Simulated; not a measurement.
# SbAs: energies, forces and stress near the listed structure

A set of self-consistent runs on SbAs under moves of single atoms, random distortions, further strains and shifts, to map its energy surface near the listed cell.

Computed with an electronic-structure code (DFT PBEsol, scalar-relativistic, plane waves, PAW, unless a step's input says otherwise).

**1. Starting point**

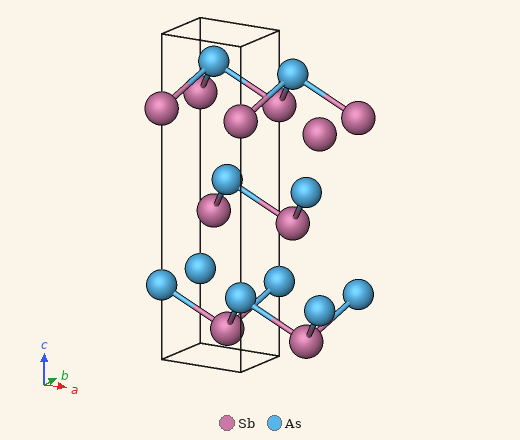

The starting structure, seen slightly off an axis (antimony pink, arsenic blue). 2×1×1 cells are drawn. The cell drawn here is the conventional one.

As a file:

```cif
data_structure
_symmetry_space_group_name_H-M 'P 1'
_symmetry_Int_Tables_number 1
_cell_length_a 4.3957
_cell_length_b 4.3957
_cell_length_c 4.3957
_cell_angle_alpha 55.088
_cell_angle_beta 55.088
_cell_angle_gamma 55.088
_cell_volume 53.20
loop_
_atom_site_label
_atom_site_type_symbol
_atom_site_fract_x
_atom_site_fract_y
_atom_site_fract_z
_atom_site_occupancy
Sb1 Sb 0.22910 0.22910 0.22910 1
As1 As 0.77090 0.77090 0.77090 1
```

The structure comes from the Materials Project (structure only).

**2. A distortion that keeps the symmetry**

What differs from the listed cell: strain xx, yy, zz, yz, xz, xy = +3.1, +3.1, +1.6, +0.0, +0.0, +0.0 %; atoms moved by 0.06 Å root mean square, at most 0.06 Å.

input.yaml

```yaml
crystal:
  lattice:
    - [2.0963380739, 1.2103213513, 3.7771747871]
    - [-2.0963380739, 1.2103213513, 3.7771747871]
    - [0.0, -2.4206427026, 3.7771747871]
  atoms:
    - { symbol: Sb, position: [0.2344796807, 0.2344796807, 0.2344796807] }
    - { symbol: As, position: [0.7655183193, 0.7655183193, 0.7655183193] }
basis:
  ecutwfc: 420
kpoints:
  mp_grid: { grid: [12, 12, 12] }
hamiltonian:
  xc: pbesol
scf:
  occupations: { method: gaussian, width: 0.1 }
output:
  forces: true
  stress: true
  eigenvalues: true
```

Output, shortened:

```text
Warning: RAYON_NUM_THREADS=1 ignored (pool sized by the plan → 1); use --threads N
[...]
Pseudopotentials: kind: paw
Pseudopotential: Sb, paw, valence charge 15, recommended cutoff 420 eV (normal), Sb.paw
Pseudopotential: As, paw, valence charge 15, recommended cutoff 420 eV (normal), As.paw
Functional definition: PBEsol
[...]
Crystal: 2 atoms, lattice volume = 57.502 Å³
Basis set: ecut = 420 eV, 1129 PW (Γ), exchange–correlation on 60×60×60 points (8 copies of the dense FFT grid, shifted against one another)
Bands: 19, of which v1, the nominal top of the filled ones, is band 15 counted from 1 (14 counted from 0)
Symmetry: 6 space group operations
Space group: R3m (ITA 160), of the structure as read, at distance tolerance 3.9e-5 Å
k-points: 189 of 1728 (time reversal used)
[...]
SCF iter   1: F=—  HF=-11220.932761 eV  |F-HF|=—  |Δ(HF+E_count)|=         —  Δρ=2.94e-3  dr2=8.07e-3  ethr=1.77e-3  ⟨swp⟩=5.7  Hψ=17555  notcnv=0
[...]
SCF iter   7: F=-11220.929381 eV  HF=-11220.929381 eV  |F-HF|=3.93e-9  |Δ(HF+E_count)|=   1.80e-7  Δρ=8.36e-6  dr2=4.99e-8  ethr=3.33e-10  ⟨swp⟩=5.8  Hψ=17043  notcnv=0
[...]
SCF converged after 7 iterations
Free energy (F): -11220.929381 eV
[...]
E sigma→0 (E₀):  -11220.928740 eV
Entropy (-TS):   -0.001282 eV (-0.641 meV/atom)
Fermi energy:    8.494066 eV
[...]
--- Forces (eV/Å), atoms counted from 1 ---
  atom   1  Sb    -0.00000000     0.00000000    -0.78429138
  atom   2  As     0.00000000    -0.00000000     0.78431306
[...]
--- Stress (GPa, compression-positive) ---
       -6.870707      -0.000000      -0.000000
       -0.000000      -6.870707       0.000000
       -0.000000      -0.000000      -7.681745
  P = ⅓ Tr σ = -7.1411 GPa (-71.411 kbar)
--- Band table (eV; the first three rows and the last of 189) ---
  k-point 0: bands = ["-27.2608", "-27.2608", "-27.2572", "-27.2572", "-27.2554", "-20.6674", "-20.6674", "-20.6488", "-20.6488", "-20.6454", "-4.2618", "2.6313", "6.4611", "7.0702", "7.0702", "10.9152", "11.3704", "11.3704", "14.2685"]
[...]
```

It took 13 s on 1 thread of an x86-64 CPU, shared host; peak memory 0.55 GiB.

**3. A change within a subgroup**

Against the listed cell: strain xx, yy, zz, yz, xz, xy = +0.2, -2.1, +0.2, -0.4, -0.7, +2.0 %; atoms moved by 0.15 Å root mean square, at most 0.15 Å.

input.yaml

```yaml
crystal:
  lattice:
    - [2.034108494, 1.1744098303, 3.7047463469]
    - [-2.0382309778, 1.0931012654, 3.732675839]
    - [-0.0724765247, -2.311664236, 3.732653319]
  atoms:
    - { symbol: Sb, position: [0.2462814653, 0.2050807798, 0.2050807798] }
    - { symbol: As, position: [0.7537165347, 0.7949172202, 0.7949172202] }
basis:
  ecutwfc: 420
kpoints:
  mp_grid: { grid: [12, 12, 12] }
hamiltonian:
  xc: pbesol
scf:
  occupations: { method: gaussian, width: 0.1 }
output:
  forces: true
  stress: true
  eigenvalues: true
  populations: true
```

Output, shortened:

```text
Warning: 1 symmetry operations that the atoms keep within the bar at which the run's group was sought (crystal.symmetry.tolerance 1.0e-5, or twice it) were not taken beside the 1 unitary ones that the detection took (of a slab, those that keep its plane). If the more symmetric cell is [...]
Warning: RAYON_NUM_THREADS=1 ignored (pool sized by the plan → 1); use --threads N
[...]
[... 4 set-up lines as earlier in the session ...]
[...]
Crystal: 2 atoms, lattice volume = 52.218 Å³
Basis set: ecut = 420 eV, 1015 PW (Γ), exchange–correlation on 60×60×60 points (8 copies of the dense FFT grid, shifted against one another)
Bands: 19, of which v1, the nominal top of the filled ones, is band 15 counted from 1 (14 counted from 0)
Symmetry: 1 space group operations
Space group: P1 (ITA 1), of the structure as read, at distance tolerance 3.7e-5 Å
[...]
SCF iter   7: F=-11220.791500 eV  HF=-11220.791500 eV  |F-HF|=6.04e-9  |Δ(HF+E_count)|=   3.42e-7  Δρ=8.59e-6  dr2=4.57e-8  ethr=3.33e-10  ⟨swp⟩=6.0  Hψ=80512  notcnv=0
[...]
SCF converged after 7 iterations
Free energy (F): -11220.791500 eV
[...]
E sigma→0 (E₀):  -11220.790395 eV
Entropy (-TS):   -0.002211 eV (-1.105 meV/atom)
Fermi energy:    10.078466 eV
[...]
--- Forces (eV/Å), atoms counted from 1 ---
  atom   1  Sb    -0.90278735    -0.52128636     1.94510238
  atom   2  As     0.90278379     0.52128433    -1.94508549
[...]
--- Stress (GPa, compression-positive) ---
        6.893725       1.654671      -2.610069
        1.654671       4.982376      -1.507330
       -2.610069      -1.507330       3.757127
  P = ⅓ Tr σ = 5.2111 GPa (52.111 kbar)
--- Band table (eV; the first three rows and the last of 868) ---
  k-point 0: bands = ["-25.9887", "-25.9825", "-25.9618", "-25.9410", "-25.9356", "-19.3667", "-19.3530", "-19.3128", "-19.2961", "-19.2918", "-4.0700", "4.8369", "7.3427", "8.1974", "8.3629", "10.8991", "12.2169", "13.0805", "15.8684"]
[...]
--- Löwdin populations: 2 sites ---
  site symbol       q [e]
     0     Sb     14.6712
     1     As     15.2451
  spilling = 0.002788 (of n_electrons = 30.000000)
```

Run time: 67 s. Hardware: 1 thread of an x86-64 CPU, shared host; peak memory 1.1 GiB.

Site by site:

| atom | Löwdin electrons |
| --- | --- |
| Sb1 | 14.67 |
| As2 | 15.25 |

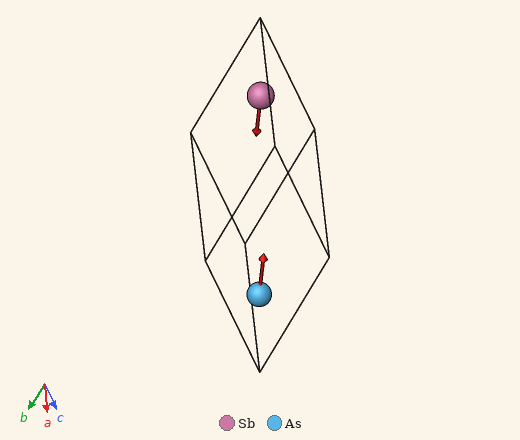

The distorted cell with the forces as red arrows; the longest stands for 2.21 eV/Å.

**4. A random distortion, cell strained**

The change: strain xx, yy, zz, yz, xz, xy = -0.6, +1.0, +0.0, -0.1, +1.0, -0.1 %; atoms moved by 0.25 Å root mean square, at most 0.25 Å.

input.yaml

```yaml
crystal:
  lattice:
    - [2.0559544532, 1.1784868018, 3.7359395717]
    - [-1.9836176669, 1.1819424158, 3.6952852893]
    - [0.0391610427, -2.3747009397, 3.7201190086]
  atoms:
    - { symbol: Sb, position: [0.2760859079, 0.2630048751, 0.168768973] }
    - { symbol: As, position: [0.7239120921, 0.7369931249, 0.831229027] }
basis:
  ecutwfc: 420
kpoints:
  mp_grid: { grid: [12, 12, 12] }
hamiltonian:
  xc: pbesol
scf:
  occupations: { method: gaussian, width: 0.1 }
output:
  forces: true
  stress: true
  eigenvalues: true
  populations: true
```

Output, shortened:

```text
Warning: RAYON_NUM_THREADS=1 ignored (pool sized by the plan → 1); use --threads N
[...]
[... 4 set-up lines as earlier in the session ...]
[...]
Crystal: 2 atoms, lattice volume = 53.374 Å³
Basis set: ecut = 420 eV, 1029 PW (Γ), exchange–correlation on 60×60×60 points (8 copies of the dense FFT grid, shifted against one another)
Bands: 19, of which v1, the nominal top of the filled ones, is band 15 counted from 1 (14 counted from 0)
[... 1 set-up line as earlier in the session ...]
Space group: P1 (ITA 1), of the structure as read, at distance tolerance 3.8e-5 Å
k-points: 868 of 1728 (time reversal used)
[...]
SCF converged after 7 iterations
Free energy (F): -11220.885508 eV
[...]
E sigma→0 (E₀):  -11220.883986 eV
Entropy (-TS):   -0.003044 eV (-1.522 meV/atom)
Fermi energy:    9.454592 eV
[...]
--- Forces (eV/Å), atoms counted from 1 ---
  atom   1  Sb    -0.44869338    -0.85706950     0.48644799
  atom   2  As     0.44869947     0.85707082    -0.48645129
[...]
--- Stress (GPa, compression-positive) ---
        0.171175       1.397674      -2.532026
        1.397675       0.627177      -2.894337
       -2.532026      -2.894336      -3.212947
  P = ⅓ Tr σ = -0.8049 GPa (-8.049 kbar)
--- Band table (eV; the first three rows and the last of 868) ---
  k-point 0: bands = ["-26.2798", "-26.2756", "-26.2466", "-26.2445", "-26.2333", "-19.6715", "-19.6699", "-19.6480", "-19.6410", "-19.6301", "-3.9335", "4.1833", "6.8664", "7.6148", "8.8691", "11.1581", "11.9646", "13.1256", "15.4724"]
[...]
--- Löwdin populations: 2 sites ---
  site symbol       q [e]
     0     Sb     14.6798
     1     As     15.2432
  spilling = 0.002566 (of n_electrons = 30.000000)
```

Wall time 60 s (1 thread of an x86-64 CPU, shared host); peak memory 1.1 GiB.

Site by site:

| atom | Löwdin electrons |
| --- | --- |
| Sb1 | 14.68 |
| As2 | 15.24 |

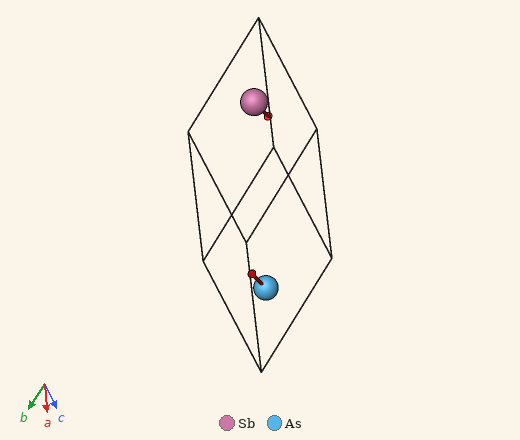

The distorted cell with the forces as red arrows; the longest stands for 1.08 eV/Å.

**5. A distortion that keeps the symmetry**

The change: strain xx, yy, zz, yz, xz, xy = +4.9, +4.9, -1.1, +0.0, +0.0, +0.0 %; atoms moved by 0.03 Å root mean square, at most 0.03 Å.

input.yaml

```yaml
crystal:
  lattice:
    - [2.1326626753, 1.2312933697, 3.6763435837]
    - [-2.1326626753, 1.2312933697, 3.6763435837]
    - [0.0, -2.4625867393, 3.6763435837]
  atoms:
    - { symbol: Sb, position: [0.2317890453, 0.2317890453, 0.2317890453] }
    - { symbol: As, position: [0.7682089547, 0.7682089547, 0.7682089547] }
basis:
  ecutwfc: 420
kpoints:
  mp_grid: { grid: [12, 12, 12] }
hamiltonian:
  xc: pbesol
scf:
  occupations: { method: gaussian, width: 0.1 }
output:
  forces: true
  stress: true
  eigenvalues: true
  populations: true
```

Output, shortened:

```text
Warning: RAYON_NUM_THREADS=1 ignored (pool sized by the plan → 1); use --threads N
[...]
[... 4 set-up lines as earlier in the session ...]
[...]
Crystal: 2 atoms, lattice volume = 57.923 Å³
Basis set: ecut = 420 eV, 1141 PW (Γ), exchange–correlation on 60×60×60 points (8 copies of the dense FFT grid, shifted against one another)
Bands: 19, of which v1, the nominal top of the filled ones, is band 15 counted from 1 (14 counted from 0)
[... 2 set-up lines as earlier in the session ...]
k-points: 189 of 1728 (time reversal used)
[...]
SCF converged after 6 iterations
Free energy (F): -11220.940384 eV
[...]
E sigma→0 (E₀):  -11220.940080 eV
Entropy (-TS):   -0.000607 eV (-0.303 meV/atom)
Fermi energy:    8.307292 eV
[...]
--- Forces (eV/Å), atoms counted from 1 ---
  atom   1  Sb     0.00000000    -0.00000000    -0.44306781
  atom   2  As    -0.00000000     0.00000000     0.44306049
[...]
--- Stress (GPa, compression-positive) ---
       -7.763396      -0.000000       0.000000
        0.000000      -7.763396       0.000000
        0.000000       0.000000      -5.545797
  P = ⅓ Tr σ = -7.0242 GPa (-70.242 kbar)
--- Band table (eV; the first three rows and the last of 189) ---
  k-point 0: bands = ["-27.3680", "-27.3680", "-27.3567", "-27.3567", "-27.3514", "-20.7647", "-20.7647", "-20.7434", "-20.7434", "-20.7379", "-4.3516", "2.5859", "6.7530", "6.7530", "6.7582", "10.5717", "11.2368", "11.2368", "14.2624"]
[...]
--- Löwdin populations: 2 sites ---
  site symbol       q [e]
     0     Sb     14.7041
     1     As     15.2364
  spilling = 0.001981 (of n_electrons = 30.000000)
```

Run time: 14 s. Hardware: 1 thread of an x86-64 CPU, shared host; peak memory 0.55 GiB.

Site by site:

| atom | Löwdin electrons |
| --- | --- |
| Sb1 | 14.70 |
| As2 | 15.24 |

**6. A change within the space group**

The change: strain xx, yy, zz, yz, xz, xy = +1.4, +1.4, +10.4, +0.0, +0.0, +0.0 %; atoms moved by 0.06 Å root mean square, at most 0.06 Å.

input.yaml

```yaml
crystal:
  lattice:
    - [2.0614566996, 1.1901825804, 4.1036404304]
    - [-2.0614566996, 1.1901825804, 4.1036404304]
    - [0.0, -2.3803651608, 4.1036404304]
  atoms:
    - { symbol: Sb, position: [0.2344796807, 0.2344796807, 0.2344796807] }
    - { symbol: As, position: [0.7655183193, 0.7655183193, 0.7655183193] }
basis:
  ecutwfc: 420
kpoints:
  mp_grid: { grid: [12, 12, 12] }
hamiltonian:
  xc: pbesol
scf:
  occupations: { method: gaussian, width: 0.1 }
output:
  forces: true
  stress: true
  eigenvalues: true
```

Output, shortened:

```text
Warning: RAYON_NUM_THREADS=1 ignored (pool sized by the plan → 1); use --threads N
[...]
[... 4 set-up lines as earlier in the session ...]
[...]
Crystal: 2 atoms, lattice volume = 60.410 Å³
Basis set: ecut = 420 eV, 1171 PW (Γ), exchange–correlation on 64×64×64 points (8 copies of the dense FFT grid, shifted against one another)
Bands: 19, of which v1, the nominal top of the filled ones, is band 15 counted from 1 (14 counted from 0)
[... 2 set-up lines as earlier in the session ...]
k-points: 189 of 1728 (time reversal used)
[...]
SCF iter   1: F=—  HF=-11220.729640 eV  |F-HF|=—  |Δ(HF+E_count)|=         —  Δρ=2.38e-3  dr2=5.10e-3  ethr=1.77e-3  ⟨swp⟩=5.7  Hψ=17604  notcnv=0
[...]
SCF iter   7: F=-11220.727184 eV  HF=-11220.727184 eV  |F-HF|=2.66e-8  |Δ(HF+E_count)|=   1.80e-8  Δρ=6.36e-6  dr2=3.30e-8  ethr=3.33e-10  ⟨swp⟩=5.0  Hψ=14374  notcnv=0
[...]
SCF converged after 7 iterations
Free energy (F): -11220.727184 eV
[...]
E sigma→0 (E₀):  -11220.725676 eV
Entropy (-TS):   -0.003017 eV (-1.508 meV/atom)
Fermi energy:    7.783002 eV
[...]
--- Forces (eV/Å), atoms counted from 1 ---
  atom   1  Sb     0.00000000     0.00000000    -1.33869356
  atom   2  As    -0.00000000    -0.00000000     1.33869731
[...]
--- Stress (GPa, compression-positive) ---
       -7.059282      -0.000000      -0.000000
       -0.000000      -7.059282       0.000000
       -0.000000       0.000000     -11.103264
  P = ⅓ Tr σ = -8.4073 GPa (-84.073 kbar)
--- Band table (eV; the first three rows and the last of 189) ---
  k-point 0: bands = ["-27.8943", "-27.8923", "-27.8923", "-27.8822", "-27.8822", "-21.2932", "-21.2932", "-21.2770", "-21.2770", "-21.2768", "-4.6011", "1.5258", "5.3171", "6.8892", "6.8892", "10.3228", "10.5795", "10.5795", "13.5691"]
[...]
```

Wall time 11 s (1 thread of an x86-64 CPU, shared host); peak memory 0.57 GiB.

**7. A single atom displaced**

Against the listed cell: atom 1 (Sb) moved by 0.09 Å.

input.yaml

```yaml
crystal:
  lattice:
    - [2.0327141219, 1.1735880455, 3.7165943]
    - [-2.0327141219, 1.1735880455, 3.7165943]
    - [0.0, -2.3471760909, 3.7165943]
  atoms:
    - { symbol: Sb, position: [0.2061079632, 0.2348085066, 0.2286851421] }
    - { symbol: As, position: [0.77089959, 0.77089959, 0.77089959] }
basis:
  ecutwfc: 420
kpoints:
  mp_grid: { grid: [12, 12, 12] }
hamiltonian:
  xc: pbesol
scf:
  occupations: { method: gaussian, width: 0.1 }
output:
  forces: true
  stress: true
  eigenvalues: true
  populations: true
```

Output, shortened:

```text
Warning: RAYON_NUM_THREADS=1 ignored (pool sized by the plan → 1); use --threads N
[...]
[... 4 set-up lines as earlier in the session ...]
[...]
Crystal: 2 atoms, lattice volume = 53.197 Å³
Basis set: ecut = 420 eV, 1027 PW (Γ), exchange–correlation on 60×60×60 points (8 copies of the dense FFT grid, shifted against one another)
Bands: 19, of which v1, the nominal top of the filled ones, is band 15 counted from 1 (14 counted from 0)
[... 2 set-up lines as earlier in the session ...]
k-points: 868 of 1728 (time reversal used)
[...]
SCF converged after 7 iterations
Free energy (F): -11221.070149 eV
[...]
E sigma→0 (E₀):  -11221.069681 eV
Entropy (-TS):   -0.000936 eV (-0.468 meV/atom)
Fermi energy:    9.742561 eV
[...]
--- Forces (eV/Å), atoms counted from 1 ---
  atom   1  Sb     0.24865210     0.07224579     0.56234169
  atom   2  As    -0.24865321    -0.07224609    -0.56231680
[...]
--- Stress (GPa, compression-positive) ---
       -0.385511      -0.531752       1.131987
       -0.531752      -0.106704       0.341866
        1.131988       0.341866      -0.577356
  P = ⅓ Tr σ = -0.3565 GPa (-3.565 kbar)
--- Band table (eV; the first three rows and the last of 868) ---
  k-point 0: bands = ["-26.2041", "-26.2039", "-26.1876", "-26.1827", "-26.1763", "-19.5726", "-19.5718", "-19.5367", "-19.5329", "-19.5249", "-3.9253", "4.2894", "7.6450", "7.7316", "7.9940", "11.3297", "12.3360", "12.7313", "15.7869"]
[...]
--- Löwdin populations: 2 sites ---
  site symbol       q [e]
     0     Sb     14.6888
     1     As     15.2391
  spilling = 0.002406 (of n_electrons = 30.000000)
```

It took 60 s on 1 thread of an x86-64 CPU, shared host; peak memory 1.1 GiB.

Per atom:

| atom | Löwdin electrons |
| --- | --- |
| Sb1 | 14.69 |
| As2 | 15.24 |

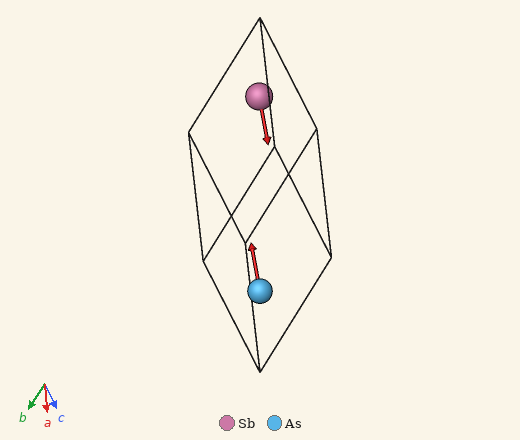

The distorted cell with the forces as red arrows; the longest stands for 0.62 eV/Å.

**8. Summary of results**

```
step                                  case  energy (meV/atom)  pressure (GPa)  largest force (eV/Å)  gap on the mesh (eV)
                  listed cell, run earlier                  0            -1.7                  0.11                  0.00
   2  a distortion that keeps the symmetry              +85.0            -7.1                  0.78                  0.00
   3            a change within a subgroup             +154.1             5.2                  2.21                  0.00
   4    a random distortion, cell strained             +107.3            -0.8                  1.08                  0.00
   5  a distortion that keeps the symmetry              +79.3            -7.0                  0.44                  0.00
   6       a change within the space group             +186.5            -8.4                  1.34                  0.00
   7               a single atom displaced              +14.5            -0.4                  0.62                  0.00
```

Energies are counted from the listed cell, with the smearing taken to zero. A gap of 0.00 means none on the mesh at this level.

In words: At the listed geometry the pressure is -1.7 GPa and the largest force 0.11 eV/Å: not this functional's equilibrium. No comparable point lies below the listed cell. The costliest is step 6, at 186 meV/atom. Among the distorted cells of the listed formula and level the largest force, 2.21 eV/Å, comes in step 3, shared by 2 atoms. The pressure is 5.2 GPa in the smallest cell and -8.4 GPa in the largest; between them shape and moved atoms count too. The distorted cells of the listed formula and level show no gap on the mesh. The runs treat Sb without spin-orbit coupling.

Counted by bands, a gap of 0.02 eV stays open on the mesh in one run that reads as metallic: the smearing reaches across it.
